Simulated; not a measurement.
# Charge state 0 of Li_Al in Al2O3 (R-3c), part 2 of 2

How does the lattice of Al2O3 (R-3c) respond to Li_Al at charge 0, and which states lie at the filling edge? The model is a cell of 80 host atoms with 1 Al taken out and 1 Li put in.

Plane-wave PAW DFT, PBEsol; relaxation and single points of a defect supercell.

So far: Starting point; Relaxing the atoms, PBEsol.

## 3. Single point

Level of this step: plane-wave PAW DFT, PBEsol; single point of a neutral defect supercell on the structure relaxed with PBEsol; PAW set soft_1.

Defect states can disperse in a cell of this size, so the energy is taken again at a 2×2×2 shifted mesh, on the relaxed structure. This run also reports how far each state near the gap is spread.

The sampling is now a 2×2×2 shifted mesh.

Input file q0.point/input.yaml:

```yaml
crystal:
  checkpoint: "../q0.relax_smeared.run"
  host: checkpoint
basis:
  ecutwfc: 420
  xc_grid: 2
hamiltonian:
  xc: pbesol
  pseudopotentials: { kind: paw, paw: { folder: soft_1 }, xc_functional: pbe }
kpoints:
  mp_grid: { grid: [2, 2, 2], shift: [0.5, 0.5, 0.5] }
scf:
  occupations: { method: fermi_dirac, width: 0.01 }
  max_iter: 60
output:
  forces: true
  eigenvalues: true
  charged_corrections:
    epsilon: [3.29, 3.29, 3.26]
    static_epsilon: [9.66, 9.66, 11.75]
    defect_position: [0.426023, 0.426023, 0.426023]
  eigenstates: { localisation: true }
  populations: true
  band_densities: [{ bands: [v1, v1] }, { bands: [c1, c1] }]
  write_density: true
  write_potential: true
  volumetric_format: npy
  elf: true
checkpoint:
  read: "../q0.relax_smeared.run"
  write: "../q0.point.run"
  compress: false
  write_wavefunctions: false
  write_every: 100000
```

On the command line:

```bash
dft run input.yaml --threads 4 --pin off --max-ram 7536MiB --backend cpu --events-out ev --progress --plain --runs-dir out
```

Numbers of over 12 decimals in the logs are rounded to 6 here.

Log:

```text
[...]
crystal.checkpoint: the structure is that of <dir>, a `relax` run, at its step 5: its result, under pbesol at a charge of 0 e; 80 atoms read, 0 with a starting moment; crystal.structure_sha256 for this input is
[...]
Crystal: 80 atoms, lattice volume = 684.717 Å³
Basis set: ecut = 420 eV, 13355 PW (Γ), exchange–correlation on 144×144×144 points (8 copies of the dense FFT grid, shifted against one another)
Bands: 272, of which v1, the nominal top of the filled ones, is band 192 counted from 1 (191 counted from 0)
Symmetry: 1 space group operations
[...]
k-points: 4 of 8 (time reversal used)
[...]
Stability of the state it starts from, as read at its close in the unpolarized treatment: not read negative (Ritz values of 1 − χ₀K, real part plus size of imaginary part, from 1.1 to 1.2, by its mixing steps under no symmetry)
[...]
iter 1 solved again at ethr=3.40e-6 eV; its pass at ethr=3.10e-3 eV (dr2=1.31e-2 eV) is discarded
[...]
SCF iter  10: F=-43502.278622 eV  HF=-43502.278622 eV  |F-HF|=3.17e-8  |Δ(HF+E_count)|=   2.11e-8  Δρ=1.44e-6  dr2=3.69e-8  ethr=2.60e-11  ⟨swp⟩=15.5  Hψ=6744  notcnv=0
SCF 1 converged in 10 iterations: F = -43502.278622 eV  dr2 = 3.69e-8
[...]
SCF converged after 10 iterations
Free energy (F): -43502.278622 eV
[...]
Internal energy: -43502.268167 eV  (E = F + TS)
E sigma→0 (E₀):  -43502.273395 eV
Entropy (-TS):   -0.010456 eV (-0.131 meV/atom)
Fermi energy:    7.379529 eV
[...]
--- Forces (eV/Å), atoms counted from 1 ---
  atom   1  Al    -0.00504579     0.00039799     0.01873036
  atom   2  Li     0.00249284     0.00271404     0.00579075
  [... 15 atoms left out ...]
  atom  18  O      0.02284027     0.00483573     0.00929541
  [... 1 atom left out ...]
  atom  20  O     -0.02171573     0.03470473     0.02766213
  [... 4 atoms left out ...]
  atom  25  O     -0.01612621    -0.02338527     0.00294507
  atom  26  O      0.02413727     0.00355705     0.02226780
  [... 20 atoms left out ...]
  atom  47  O     -0.01756923     0.01714597    -0.00141784
  [... 1 atom left out ...]
  atom  49  O     -0.01052927    -0.02408157     0.01935096
  [... 3 atoms left out ...]
  atom  53  Al    -0.02153923     0.04035471     0.03325961
  [... 9 atoms left out ...]
  atom  63  Al    -0.02596890    -0.04332713     0.02892108
  [... 17 atoms left out ...]
  max |Σ_I F_I| component: 1.16e-5 eV/Å
--- Band table (eV) ---
[...]
[... further k-points left out ...]
--- Löwdin populations: 80 sites ---
  site symbol       q [e]
     0     Al      1.7764
     1     Li      2.1664
  [... 15 atoms left out ...]
    17      O      6.7528
  [... 1 atom left out ...]
    19      O      6.7674
  [... 4 atoms left out ...]
    24      O      6.7530
    25      O      6.7688
  [... 20 atoms left out ...]
    46      O      6.7528
  [... 1 atom left out ...]
    48      O      6.7677
  [... 3 atoms left out ...]
    52     Al      1.7623
  [... 9 atoms left out ...]
    62     Al      1.7623
  [... 17 atoms left out ...]
  spilling = 0.007860 (of n_electrons = 384.000000)
--- Band densities, each state counted as filled ---
  window                                       electrons  max residual (eV)  cut levels
  bands: [v1, v1]                               2.000000             3.0e-9           0
  bands: [c1, c1]                               2.000000             2.5e-8           0
```

Wall time 79 s (4 threads of Arm Neoverse V1, shared host); peak memory 3.6 GiB; 4.9 min of CPU time.

The column dr2 measures how far the density is from self-consistency, as an energy; F and HF (Harris–Foulkes) agree once it is small.

Under PBEsol at a 2×2×2 shifted mesh the largest force component on this structure is 0.08 eV/Å.

From eigenstates.tsv, first k-point; energies on the run's zero. The participation number counts the atoms that a state is spread over, of 80; bands count from 0.

| spin | band | energy (eV) | occupation | participation | largest share on | share |
| --- | --- | --- | --- | --- | --- | --- |
| both | 186 | 7.092 | 2.00 | 44.1 | O26 | 0.04 |
| both | 187 | 7.118 | 2.00 | 42.0 | O9 | 0.04 |
| both | 188 | 7.242 | 2.00 | 15.0 | O47 | 0.13 |
| both | 189 | 7.265 | 2.00 | 18.4 | O25 | 0.12 |
| both | 190 | 7.295 | 2.00 | 32.7 | O18 | 0.06 |
| both | 191 | 7.377 | 1.15 | 24.0 | O26 | 0.09 |
| both | 192 | 7.414 | 0.06 | 21.3 | O20 | 0.08 |
| both | 193 | 13.758 | 0.00 | 78.4 | O55 | 0.01 |
| both | 194 | 15.222 | 0.00 | 78.0 | O27 | 0.02 |
| both | 195 | 16.242 | 0.00 | 66.0 | Al12 | 0.02 |
| both | 196 | 16.417 | 0.00 | 58.6 | O29 | 0.03 |

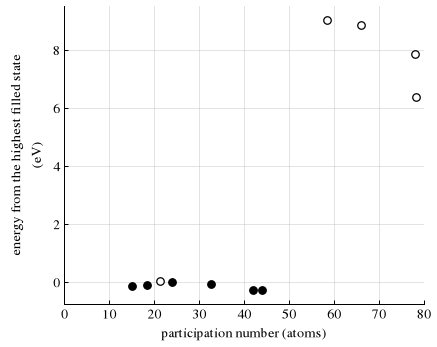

States next to the filling edge at the first k-point: energy against spread. Filled marks are occupied, open marks empty.

Löwdin populations of the atoms near the centre, and their excess over far atoms of the same element, which can also hold differences between inequivalent host sites (the log counts sites from 0):

| atom | distance from the centre (Å) | electrons | excess |
| --- | --- | --- | --- |
| Li2 | 0.09 | 2.166 | - |
| O49 | 1.98 | 6.768 | 0.003 |
| O26 | 1.98 | 6.769 | 0.004 |
| O20 | 1.99 | 6.767 | 0.002 |
| O47 | 2.07 | 6.753 | -0.012 |
| O18 | 2.07 | 6.753 | -0.012 |
| O25 | 2.08 | 6.753 | -0.012 |
| Al1 | 2.57 | 1.776 | 0.031 |

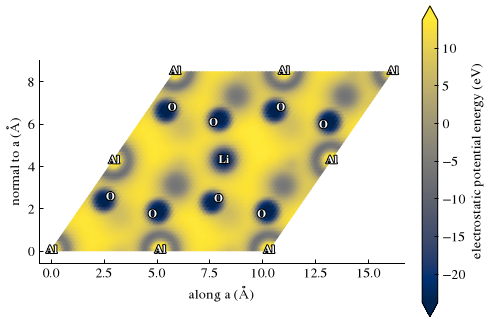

Electrostatic potential energy in the ac plane at fractional y = 0.426, through the centre, with atoms of Li and O and Al within 0.45 Å of it. With pseudopotentials it is smooth inside the atoms' cores, unlike the true potential.

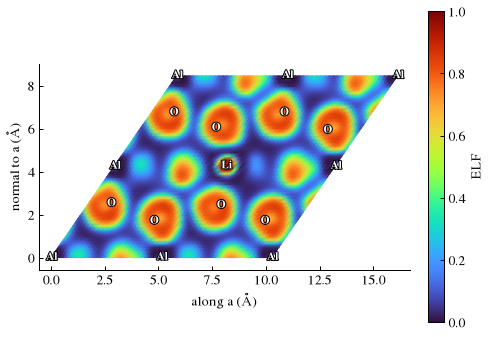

ELF in the ac plane at fractional y = 0.426, through the centre, with atoms of Li and O and Al within 0.45 Å of it. It is the smooth field of the valence electrons, not physical close to the nuclei.

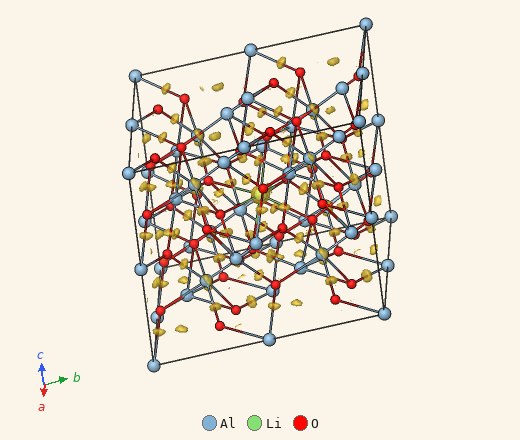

Surface of ELF = 0.85. Bonds to atoms that aren't drawn are left out.

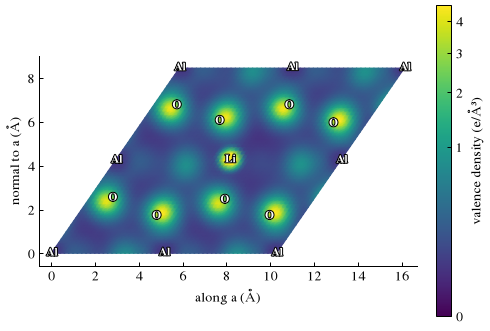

Valence density in the ac plane at fractional y = 0.426, through the centre, with atoms of Li and O and Al within 0.45 Å of it. It is the smooth field of the valence electrons, not physical close to the nuclei. The colour scale is stretched toward low values.

## 4. Results

```
charge                                                                 : 0
total moment                                                           : none, the run has no spin polarisation
energy over the lowest state of this charge, uncorrected               : 0.07 eV
energy gained in the first finished relaxation of this state as set up : 2.49 eV, from the randomly displaced start
largest displacement from the ideal sites                              : 0.12 Å
neighbours of Li2                                                      : O 1.94, O 1.94, O 1.94, O 2.14, O 2.14, O 2.14 Å
move of Li2 off its site                                               : 0.09 Å
states at the filling edge                                             : filled in part
```

At charge 0 the cell relaxes by 2.49 eV from its start (a figure that depends in part on that start) in its first finished relaxation; after the last one (PBEsol) atoms stand up to 0.12 Å from the ideal sites. place-levels (PBEsol) holds charge 0 at 2 μB (lowest) and 0 μB (0.07 eV over the lowest), and puts (+1/0) at 0.00 eV (with band filling) and (0/−1) at 0.38 eV above the valence top, with a gap of 6.04 eV. Another run of this charge, with another spin or start, lies 0.07 eV lower under PBEsol at a 2×2×2 shifted mesh, a margin that sampling or further relaxation can turn. The energy fell by 2.486 eV from the randomly displaced start; against the sites as typed, O20 ends farthest off, by 0.12 Å, once the mean shift is taken out. Under PBEsol at a 2×2×2 shifted mesh, some levels at the filling edge are filled in part, under a smearing of 0.01 eV. Fixed occupations did not converge here, and a width of 0.01 eV did. Limits: PBEsol makes the gap too small and tends to spread out bound carriers.

[Logs are printed without paths, hosts, clocks, repeated set-up lines and the standing remarks that a program may print on its own settings, such as how far it seeks lower states.]

[Hosts, paths, dates, database ids (printed as entryN), source tags and the programs' standing remarks are cut or masked in the printed files.]

[A defect's name tells the site on which it was built; relaxed atoms can leave that site.]

[For some hosts the program warned that the k-mesh of the response run may be too coarse for force constants and the static dielectric constant; such warnings are not shown here.]
